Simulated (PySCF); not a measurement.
Run report: C$_{2}$H$_{3}$Si, single-point calculation

System: C$_{2}$H$_{3}$Si, multiplicity 2, SMILES [C]#C[SiH3].
Method: B3LYP/6-311++G(3df,3pd), UKS (PySCF 2.14.0).

The geometry comes from this level: PBE0-D4/def2-TZVP.

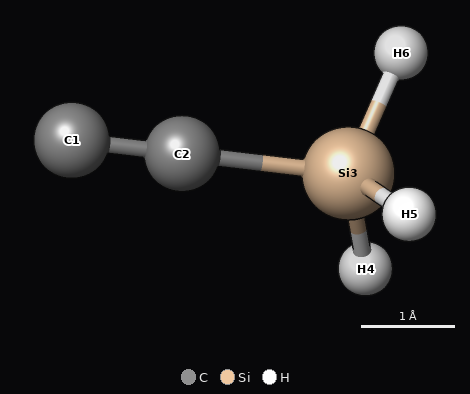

**Figure 1.** The input geometry (ball-and-stick view, seen at a tilt; atoms are numbered from 1 in the order of the input). Bond lengths as drawn: C–C 1.21 Å, C–Si 1.83 Å and H–Si 1.48 Å.

**Input (calc.py)**
```python
# [C]#C[SiH3]
from pyscf import gto, dft

mol = gto.Mole()
mol.atom = [
    ('C', (1.099800, -1.943700, 1.067500)),
    ('C', (0.563900, -0.994100, 0.538900)),
    ('Si', (-0.246300, 0.437400, -0.257000)),
    ('H', (-1.451000, -0.035700, -0.979200)),
    ('H', (0.706200, 1.059100, -1.207200)),
    ('H', (-0.630600, 1.412800, 0.790800)),
]
mol.verbose = 4
mol.max_memory = 1860
mol.charge = 0
mol.basis = '6-311++g(3df,3pd)'
mol.spin = 1
mol.build()

mf = dft.UKS(mol)
mf.xc = 'b3lyp'
mf.grids.level = 4
mf.conv_tol = 1e-10
mf.kernel()
if not mf.converged:
    mf = mf.newton().run(mf.mo_coeff, mf.mo_occ)

etot = mf.e_tot
print('E = %.10f Eh' % etot)
```

Launched with:
```bash
OMP_NUM_THREADS=1 python calc.py
```

**What the program printed**
```
PySCF version 2.14.0

[INPUT] num. atoms = 6
[INPUT] num. electrons = 29
[INPUT] charge = 0
[INPUT] spin (= nelec alpha-beta = 2S) = 1
[INPUT] symmetry False subgroup None
[INPUT] Mole.unit = angstrom
[INPUT] Symbol           X                Y                Z      unit          X                Y                Z       unit  Magmom
[INPUT]  1 C      1.099800000000  -1.943700000000   1.067500000000 AA    2.078320791797  -3.673060668317   2.017282637973 Bohr   0.0
[INPUT]  2 C      0.563900000000  -0.994100000000   0.538900000000 AA    1.065616561642  -1.878576740430   1.018373408528 Bohr   0.0
[INPUT]  3 Si    -0.246300000000   0.437400000000  -0.257000000000 AA   -0.465439544480   0.826566206885  -0.485659614013 Bohr   0.0
[INPUT]  4 H     -1.451000000000  -0.035700000000  -0.979200000000 AA   -2.741992606744  -0.067463222647  -1.850419821174 Bohr   0.0
[INPUT]  5 H      0.706200000000   1.059100000000  -1.207200000000 AA    1.334524589168   2.001408938527  -2.281277377575 Bohr   0.0
[INPUT]  6 H     -0.630600000000   1.412800000000   0.790800000000 AA   -1.191661294151   2.669805068786   1.494395419306 Bohr   0.0

nuclear repulsion = 76.3671329666431
number of shells = 67
number of NR pGTOs = 230
number of NR cGTOs = 179
basis = 6-311++g(3df,3pd)
ecp = {}

******** <class 'pyscf.dft.uks.UKS'> ********
method = UKS
initial guess = minao
damping factor = 0
level_shift factor = 0
DIIS = <class 'pyscf.scf.diis.CDIIS'>
diis_start_cycle = 1
diis_space = 8
diis_damp = 0
SCF conv_tol = 1e-10
SCF conv_tol_grad = None
SCF max_cycles = 50
direct_scf = True
direct_scf_tol = 1e-13
number electrons alpha = 15  beta = 14
XC library pyscf.dft.libxc version 7.0.0
    S. Lehtola, C. Steigemann, M. J.T. Oliveira, and M. A.L. Marques.,  SoftwareX 7, 1–5 (2018)
XC functionals = b3lyp
    P. J. Stephens, F. J. Devlin, C. F. Chabalowski, and M. J. Frisch.,  J. Phys. Chem. 98, 11623 (1994)
radial grids:
    Treutler-Ahlrichs [JCP 102, 346 (1995); DOI:10.1063/1.469408] (M4) radial grids

becke partition: Becke, JCP 88, 2547 (1988); DOI:10.1063/1.454033
pruning grids: <function nwchem_prune>
grids dens level: 4
symmetrized grids: False
atomic radii adjust function: <function treutler_atomic_radii_adjust>
small_rho_cutoff = 0
Set gradient conv threshold to 1e-05
tot grids = 133264
init E= -367.481066842287
  alpha nocc = 15  HOMO = -0.318865458593406  LUMO = -0.0538124805913447
  beta  nocc = 14  HOMO = -0.328591311397732  LUMO = -0.318865458593405

WARN: HOMO -0.318865458593406 >= LUMO -0.318865458593405

cycle= 1 E= -367.341281409004  delta_E= 0.14  |g|= 0.289  |ddm|= 2.48
  alpha nocc = 15  HOMO = -0.278635939205188  LUMO = -0.0020472622211216
  beta  nocc = 14  HOMO = -0.262043166107455  LUMO = -0.218580068997471
  HOMO = -0.262043166107  LUMO = -0.218580068997  gap/eV = 1.18269
cycle= 2 E= -367.258818132481  delta_E= 0.0825  |g|= 0.484  |ddm|= 1.05
  alpha nocc = 15  HOMO = -0.303171178069823  LUMO = -0.0109265743982628
  beta  nocc = 14  HOMO = -0.292839057291648  LUMO = -0.190791589643732
  HOMO = -0.292839057292  LUMO = -0.190791589644  gap/eV = 2.77685
cycle= 3 E= -367.366959688128  delta_E= -0.108  |g|= 0.159  |ddm|= 0.627
  alpha nocc = 15  HOMO = -0.318244320414416  LUMO = -0.0135186455548986
  beta  nocc = 14  HOMO = -0.306672515480787  LUMO = -0.213075085476334
  HOMO = -0.306672515481  LUMO = -0.213075085476  gap/eV = 2.54692
cycle= 4 E= -367.380768642757  delta_E= -0.0138  |g|= 0.0227  |ddm|= 0.272
  alpha nocc = 15  HOMO = -0.312419482272628  LUMO = -0.00972973021707076
  beta  nocc = 14  HOMO = -0.300377410298279  LUMO = -0.201191808735595
  HOMO = -0.300377410298  LUMO = -0.201191808736  gap/eV = 2.69898
cycle= 5 E= -367.381244144423  delta_E= -0.000476  |g|= 0.00676  |ddm|= 0.0761
  alpha nocc = 15  HOMO = -0.314230628694952  LUMO = -0.0104016447333204
  beta  nocc = 14  HOMO = -0.301924721028936  LUMO = -0.201959880290025
  HOMO = -0.301924721029  LUMO = -0.20195988029  gap/eV = 2.72018
cycle= 6 E= -367.381335141721  delta_E= -9.1e-05  |g|= 0.00347  |ddm|= 0.0314
  alpha nocc = 15  HOMO = -0.313704293152766  LUMO = -0.00957717080852587
  beta  nocc = 14  HOMO = -0.301111349045576  LUMO = -0.200147710426656
  HOMO = -0.301111349046  LUMO = -0.200147710427  gap/eV = 2.74736
cycle= 7 E= -367.381382898134  delta_E= -4.78e-05  |g|= 0.00153  |ddm|= 0.0186
  alpha nocc = 15  HOMO = -0.314006367547465  LUMO = -0.00960727653266359
  beta  nocc = 14  HOMO = -0.301293234212196  LUMO = -0.200058154992331
  HOMO = -0.301293234212  LUMO = -0.200058154992  gap/eV = 2.75475
cycle= 8 E= -367.381391267748  delta_E= -8.37e-06  |g|= 0.000516  |ddm|= 0.00718
  alpha nocc = 15  HOMO = -0.314025707185544  LUMO = -0.00956208195198148
  beta  nocc = 14  HOMO = -0.301290584657385  LUMO = -0.200085870925711
  HOMO = -0.301290584657  LUMO = -0.200085870926  gap/eV = 2.75392
cycle= 9 E= -367.381391960013  delta_E= -6.92e-07  |g|= 0.000134  |ddm|= 0.0019
  alpha nocc = 15  HOMO = -0.31400897539724  LUMO = -0.00954779960378739
  beta  nocc = 14  HOMO = -0.301283139480153  LUMO = -0.200067182573494
  HOMO = -0.30128313948  LUMO = -0.200067182573  gap/eV = 2.75423
cycle= 10 E= -367.381391983716  delta_E= -2.37e-08  |g|= 3.32e-05  |ddm|= 0.00039
  alpha nocc = 15  HOMO = -0.314011815841254  LUMO = -0.00955162822732738
  beta  nocc = 14  HOMO = -0.301288465179701  LUMO = -0.200067173616506
  HOMO = -0.30128846518  LUMO = -0.200067173617  gap/eV = 2.75437
cycle= 11 E= -367.381391985582  delta_E= -1.87e-09  |g|= 1.68e-05  |ddm|= 0.000128
  alpha nocc = 15  HOMO = -0.314011850931915  LUMO = -0.0095510128373861
  beta  nocc = 14  HOMO = -0.301288135020468  LUMO = -0.200067443831998
  HOMO = -0.30128813502  LUMO = -0.200067443832  gap/eV = 2.75436
cycle= 12 E= -367.381391986332  delta_E= -7.5e-10  |g|= 1.16e-05  |ddm|= 7.04e-05
  alpha nocc = 15  HOMO = -0.31401199149691  LUMO = -0.0095510384836493
  beta  nocc = 14  HOMO = -0.301288213833894  LUMO = -0.20006628156216
  HOMO = -0.301288213834  LUMO = -0.200066281562  gap/eV = 2.75439
cycle= 13 E= -367.381391987062  delta_E= -7.29e-10  |g|= 8.58e-06  |ddm|= 7.53e-05
  alpha nocc = 15  HOMO = -0.314012344094801  LUMO = -0.00955100585567623
  beta  nocc = 14  HOMO = -0.301288567122814  LUMO = -0.200066135684361
  HOMO = -0.301288567123  LUMO = -0.200066135684  gap/eV = 2.75440
cycle= 14 E= -367.381391988193  delta_E= -1.13e-09  |g|= 6.16e-06  |ddm|= 0.00015
  alpha nocc = 15  HOMO = -0.314011443574577  LUMO = -0.00955052261694969
  beta  nocc = 14  HOMO = -0.301287481129803  LUMO = -0.20006510790058
  HOMO = -0.30128748113  LUMO = -0.200065107901  gap/eV = 2.75440
cycle= 15 E= -367.381391989088  delta_E= -8.95e-10  |g|= 3.35e-06  |ddm|= 0.00022
  alpha nocc = 15  HOMO = -0.314012434146578  LUMO = -0.00955098210219019
  beta  nocc = 14  HOMO = -0.301288451889276  LUMO = -0.200066404373919
  HOMO = -0.301288451889  LUMO = -0.200066404374  gap/eV = 2.75439
cycle= 16 E= -367.3813919892  delta_E= -1.12e-10  |g|= 9.56e-07  |ddm|= 9.34e-05
  alpha nocc = 15  HOMO = -0.314012192221199  LUMO = -0.00955087949042664
  beta  nocc = 14  HOMO = -0.301288252608746  LUMO = -0.200066315150196
  HOMO = -0.301288252609  LUMO = -0.20006631515  gap/eV = 2.75439
cycle= 17 E= -367.381391989202  delta_E= -1.82e-12  |g|= 1.89e-07  |ddm|= 1.46e-05
  alpha nocc = 15  HOMO = -0.314012204762687  LUMO = -0.00955090872295388
  beta  nocc = 14  HOMO = -0.301288287004567  LUMO = -0.200066326579775
  HOMO = -0.301288287005  LUMO = -0.20006632658  gap/eV = 2.75439
```

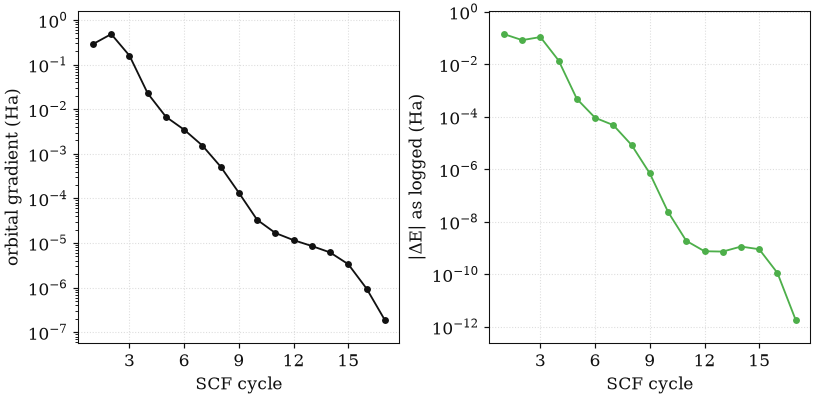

**Figure 2.** Convergence of the self-consistent field: orbital gradient and size of the energy change against the SCF cycle. The residual falls almost steadily, with no more than small rises.

```
Extra cycle  E= -367.381391989202  delta_E= -7.96e-13  |g|= 2.17e-07  |ddm|= 5.49e-07
converged SCF energy = -367.381391989202  <S^2> = 0.77248594  2S+1 = 2.0223609
E = -367.3813919892 Eh
```

**Summary**

```csv
quantity,value
outcome,converged
total energy,−367.381392 hartree
basis functions,179
⟨S²⟩,0.772
dipole moment,0.73 D
hardware,"1 thread of Arm Neoverse V2, 24 GiB of memory available, shared host"
wall time,83 s
peak memory,1.6 GiB
```

**Notes**

Also noted for this run: the logged alpha LUMO, the gap or both are in doubt.
